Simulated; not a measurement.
## Single-point calculation, with input and output: NaMoO2 (part 1 of 3)

System: NaMoO2 (4 atoms in the cell).
Method: DFT LDA, scalar-relativistic, plane waves, PAW; levels and slopes on a dense k mesh at the converged density, spin-polarised.

The structure derives from a Materials Project entry. Figures and captions count atoms from 1; the log counts them from 0 in places.

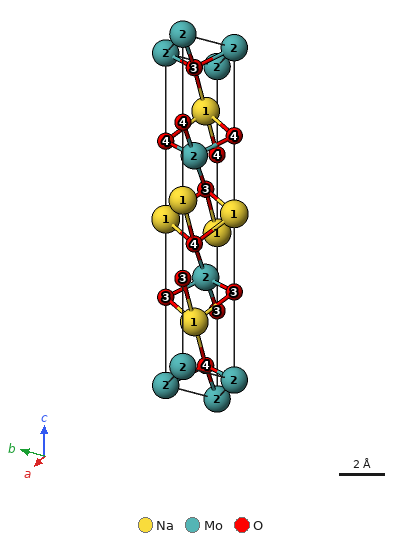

The structure as given in the input (ball-and-stick view of the cell 3 times as large as that of the calculation, set on its symmetry axes, seen at an oblique angle; atoms are numbered from 1 in the order of the input).

Input file:
```yaml
crystal:
  lattice:
    - [1.6167754, 0.93344571, 5.21931681]
    - [-1.6167754, 0.93344571, 5.21931681]
    - [0.0, -1.86689142, 5.21931681]
  atoms:
    - { symbol: Na, position: [0.5, 0.5, 0.5] }
    - { symbol: Mo, position: [0.0, 0.0, 0.0], spin: 1.0 }
    - { symbol: O, position: [0.26510395, 0.26510395, 0.26510395] }
    - { symbol: O, position: [0.73489605, 0.73489605, 0.73489605] }
basis:
  ecutwfc: 420
kpoints:
  mp_grid: { grid: [18, 18, 18] }
hamiltonian:
  xc: lda
scf:
  occupations: { method: gaussian, width: 0.05 }
output:
  forces: true
  eigenvalues: true
  eigenstates:
    nscf_kmesh: { grid: [18, 18, 18] }
    top_band: c6
    de_dk: true
    localisation: true
  stress: true
  populations: true
checkpoint:
  write: ck
  compress: false
  write_wavefunctions: false
  write_every: 100000
magnetization:
  spin_polarized: true
```

Launch command:
```bash
dft run input.yaml --threads 1 --pin off --max-ram 3072MiB --backend cpu --events-out ev --progress --plain --runs-dir out
```

Log:
```
basis.fft_grid_basis auto: the FFT boxes are laid along the combinations [[1, 0, -1], [0, 1, -1], [0, 0, 1]] of the cell's own vectors, 3.234, 3.234 and 5.543 Å long. The dense box has 24×24×40 points. Along the cell's own vectors, as sized, it would have 40×40×40, 2.78 times as many. Of the 12 symmetry operations that the crystal satisfies within crystal.symmetry.tolerance (time reversal apart; of a slab, those that keep its plane) the dense box along the cell's own vectors carries 12, and the one as laid loses 8 of those. basis.fft_grid_basis: typed keeps the cell's own vectors: state it where this run's energies or levels are differenced outside the engine with another run's, or held beside a run that keeps those vectors.
Engine: dft, aarch64-unknown-linux-gnu
Pseudopotentials: kind: paw
Pseudopotential: Na, paw, valence charge 9, recommended cutoff 420 eV (normal), Na.paw
Pseudopotential: Mo, paw, valence charge 14, recommended cutoff 420 eV (normal), Mo.paw
Pseudopotential: O, paw, valence charge 6, recommended cutoff 420 eV (normal), O.paw
Functional definition: SPW92
  exchange = slater_x
  correlation = pw_c
Crystal: 4 atoms, lattice volume = 47.261 Å³
Basis set: ecut = 420 eV, 923 PW (Γ), FFT grids on a1−a3, a2−a3, a3
Bands: 22, of which v1, the nominal top of the filled ones, is band 18 counted from 1 (17 counted from 0)
Symmetry: 12 space group operations
Space group: R-3m (ITA 166), of the structure as read, at distance tolerance 3.6e-5 Å
Magnetic group: BNS 166.97 (UNI 1327), of the structure as read, at distance tolerance 3.6e-5 Å
k-points: 580 of 5832
Non-local potential: Na, projectors of the file, l = 0: 3, l = 1: 2, l = 2: 1
Non-local potential: Mo, projectors of the file, l = 0: 3, l = 1: 2, l = 2: 2, l = 3: 1
Non-local potential: O, projectors of the file, l = 0: 2, l = 1: 2, l = 2: 1
PAW form: soft (Blöchl's): semilocal exchange-correlation on the pseudo side does not see the compensation charge
PAW frozen core: Na, regenerated for the run's functional, and the local potential with it (the file was generated under x = pbe(κ = 0.804, μ = 0.2195149727645171), c = pbe(β = 0.06672455060314922))
PAW frozen core: Mo, regenerated for the run's functional, and the local potential with it (the file was generated under x = pbe(κ = 0.804, μ = 0.2195149727645171), c = pbe(β = 0.06672455060314922))
PAW frozen core: O, regenerated for the run's functional, and the local potential with it (the file was generated under x = pbe(κ = 0.804, μ = 0.2195149727645171), c = pbe(β = 0.06672455060314922))
PAW one-centre angular grid: Na, 110 points (default); XC on 64 Gauss nodes
PAW one-centre angular grid: Mo, 590 points (default); XC on 64 Gauss nodes
PAW one-centre angular grid: O, 110 points (default); XC on 64 Gauss nodes
Initial density: superposition of atomic densities (chi_scale 0.1, normalization cell, long waves kept (reshape's long-wave potential 0.17 eV rms))
Starting moments: Σ|m| = 1 μB on 1 of 4 sites
Initial wavefunctions: pseudopotential atomic-orbital guess
Functional: x = slater, c = lda
SCF iter   1: F=—  HF=-7422.971097 eV  |F-HF|=—  |Δ(HF+E_count)|=         —  Δρ=6.26e-2 (↑6.26e-2 ↓4.26e-2)  dr2=8.90e0  dr2_m=1.38e-1  M=0.195 μB ∫|m|=0.202 μB  β_m=0.30  ethr=3.10e-3  ⟨swp⟩=5.3  Hψ=97698  notcnv=0
Mixer restart at iter 1: flushing history
preconditioner: auto → Kerker (q_TF=auto, 2.595 Å⁻¹)  [metal: Δε(μ)=0.003 eV  Ē_g=10.603 eV  σ=0.050 eV  W_gap=0.03  n_scr=16 (ndim 8)  ℏωp=23.5 eV  f_vac=0.000  D(μ)=2.47/eV (n_scr^D=28)]
spin=Collinear: Kerker preconditioning applied to the charge; magnetization (m = ρ↑ − ρ↓) channel mixes plain (no charge-response kernel on spin).
SCF iter   2: F=—  HF=-7422.304296 eV  |F-HF|=—  |Δ(HF+E_count)|=   6.67e-1  Δρ=4.48e-2 (↑4.48e-2 ↓3.05e-2)  dr2=5.25e0  dr2_m=7.48e-2  M=0.163 μB ∫|m|=0.167 μB  β_m=0.65  ethr=3.10e-3  ⟨swp⟩=2.6  Hψ=52004  notcnv=0  defer=355
SCF iter   3: F=—  HF=-7420.887808 eV  |F-HF|=—  |Δ(HF+E_count)|=    1.42e0  Δρ=8.94e-3 (↑8.94e-3 ↓8.62e-3)  dr2=4.57e-1  dr2_m=1.70e-3  M=0.040 μB ∫|m|=0.040 μB  β_m=0.79  ethr=3.10e-3  ⟨swp⟩=3.1  Hψ=56147  notcnv=0  defer=355
SCF iter   4: F=—  HF=-7420.794000 eV  |F-HF|=—  |Δ(HF+E_count)|=   9.38e-2  Δρ=6.04e-3 (↑6.04e-3 ↓5.80e-3)  dr2=9.81e-2  dr2_m=6.17e-5  M=-0.004 μB ∫|m|=0.005 μB  β_m=0.86  ethr=1.30e-3  ⟨swp⟩=2.2  Hψ=39810  notcnv=0  defer=133
SCF iter   5: F=—  HF=-7420.781279 eV  |F-HF|=—  |Δ(HF+E_count)|=   1.27e-2  Δρ=3.85e-3 (↑3.69e-3 ↓3.85e-3)  dr2=2.13e-2  dr2_m=1.22e-5  M=-0.012 μB ∫|m|=0.012 μB  β_m=0.80  ethr=2.80e-4  ⟨swp⟩=2.1  Hψ=40930  notcnv=0  defer=133
SCF iter   6: F=—  HF=-7420.776153 eV  |F-HF|=—  |Δ(HF+E_count)|=   5.13e-3  Δρ=8.62e-4 (↑7.72e-4 ↓8.62e-4)  dr2=1.63e-3  dr2_m=5.26e-6  M=-0.015 μB ∫|m|=0.015 μB  β_m=0.90  ethr=6.08e-5  ⟨swp⟩=2.8  Hψ=54990  notcnv=0  defer=89
SCF iter   7: F=—  HF=-7420.776864 eV  |F-HF|=—  |Δ(HF+E_count)|=   7.11e-4  Δρ=2.70e-4 (↑2.03e-4 ↓2.70e-4)  dr2=1.68e-4  dr2_m=3.33e-6  M=-0.014 μB ∫|m|=0.014 μB  β_m=0.95  ethr=4.67e-6  ⟨swp⟩=2.0  Hψ=39539  notcnv=0  defer=90
SCF iter   8: F=—  HF=-7420.776857 eV  |F-HF|=—  |Δ(HF+E_count)|=   6.60e-6  Δρ=1.16e-4 (↑1.16e-4 ↓9.86e-5)  dr2=1.28e-5  dr2_m=2.26e-6  M=-0.011 μB ∫|m|=0.011 μB  β_m=0.97  ethr=4.81e-7  ⟨swp⟩=2.3  Hψ=39706  notcnv=0  defer=90
SCF iter   9: F=—  HF=-7420.776861 eV  |F-HF|=—  |Δ(HF+E_count)|=   3.79e-6  Δρ=7.45e-5 (↑7.45e-5 ↓6.06e-5)  dr2=1.38e-6  dr2_m=1.67e-6  M=-0.007 μB ∫|m|=0.007 μB  β_m=0.99  ethr=3.66e-8  ⟨swp⟩=2.2  Hψ=42402  notcnv=0  defer=90
SCF iter  10: F=—  HF=-7420.776861 eV  |F-HF|=—  |Δ(HF+E_count)|=   2.04e-7  Δρ=3.81e-5 (↑3.70e-5 ↓3.81e-5)  dr2=3.43e-7  dr2_m=5.38e-7  M=-0.004 μB ∫|m|=0.004 μB  β_m=0.99  ethr=3.93e-9  ⟨swp⟩=2.0  Hψ=45098  notcnv=0  defer=90
SCF iter  11: F=—  HF=-7420.776862 eV  |F-HF|=—  |Δ(HF+E_count)|=   7.23e-8  Δρ=1.85e-5 (↑1.78e-5 ↓1.85e-5)  dr2=5.56e-8  dr2_m=1.30e-7  M=-0.002 μB ∫|m|=0.002 μB  β_m=1.00  ethr=9.81e-10  ⟨swp⟩=2.1  Hψ=45356  notcnv=0  defer=90
SCF iter  12: F=—  HF=-7420.776862 eV  |F-HF|=—  |Δ(HF+E_count)|=   1.59e-8  Δρ=5.39e-6 (↑4.93e-6 ↓5.39e-6)  dr2=9.76e-9  dr2_m=9.56e-9  M=-0.001 μB ∫|m|=0.001 μB  β_m=1.00  ethr=1.59e-10  ⟨swp⟩=2.0  Hψ=46115  notcnv=0  defer=90
SCF iter  13: F=—  HF=-7420.776862 eV  |F-HF|=—  |Δ(HF+E_count)|=   1.57e-9  Δρ=6.38e-7 (↑6.38e-7 ↓5.33e-7)  dr2=8.29e-10  dr2_m=4.18e-12  M=-0.000 μB ∫|m|=0.000 μB  β_m=1.00  ethr=2.79e-11  ⟨swp⟩=2.0  Hψ=46096  notcnv=0  defer=90
SCF iter  14: F=—  HF=-7420.776862 eV  |F-HF|=—  |Δ(HF+E_count)|=  7.91e-11  Δρ=2.08e-7 (↑1.81e-7 ↓2.08e-7)  dr2=7.54e-11  dr2_m=5.76e-13  M=-0.000 μB ∫|m|=0.000 μB  β_m=1.00  ethr=2.37e-12  ⟨swp⟩=2.0  Hψ=33962  notcnv=0  defer=90
SCF iter  15: F=—  HF=-7420.776862 eV  |F-HF|=—  |Δ(HF+E_count)|=  2.73e-12  Δρ=8.28e-8 (↑8.28e-8 ↓7.84e-8)  dr2=1.05e-11  dr2_m=3.82e-13  M=-0.000 μB ∫|m|=0.000 μB  β_m=0.92  ethr=1.00e-12  ⟨swp⟩=1.8  Hψ=27043  notcnv=0  defer=90
SCF iter  16: F=-7420.776862 eV  HF=-7420.776862 eV  |F-HF|=0.00e0  |Δ(HF+E_count)|=  1.82e-12  Δρ=1.80e-8 (↑1.70e-8 ↓1.80e-8)  dr2=5.75e-13  dr2_m=1.60e-15  M=-0.000 μB ∫|m|=0.000 μB  ethr=1.00e-12  ⟨swp⟩=4.0  Hψ=100101  notcnv=0
SCF 1 converged in 16 iterations: F = -7420.776862 eV  dr2 = 5.75e-13
  greatest PAW one-centre occupation: 0.999 electrons in one spin orbital (limit 2), on the Na atom at site 0 (counted from 0), in its partial waves of l = 0
Starting moments: Σ|m| = 5 μB on 1 of 4 sites
```

Time and hardware: the run behind this (4 atoms in its input) took 6.7 min on one thread of Arm Neoverse V2, with a peak memory of 1 GiB. The host was shared, so the time is rough. The program was a development build.
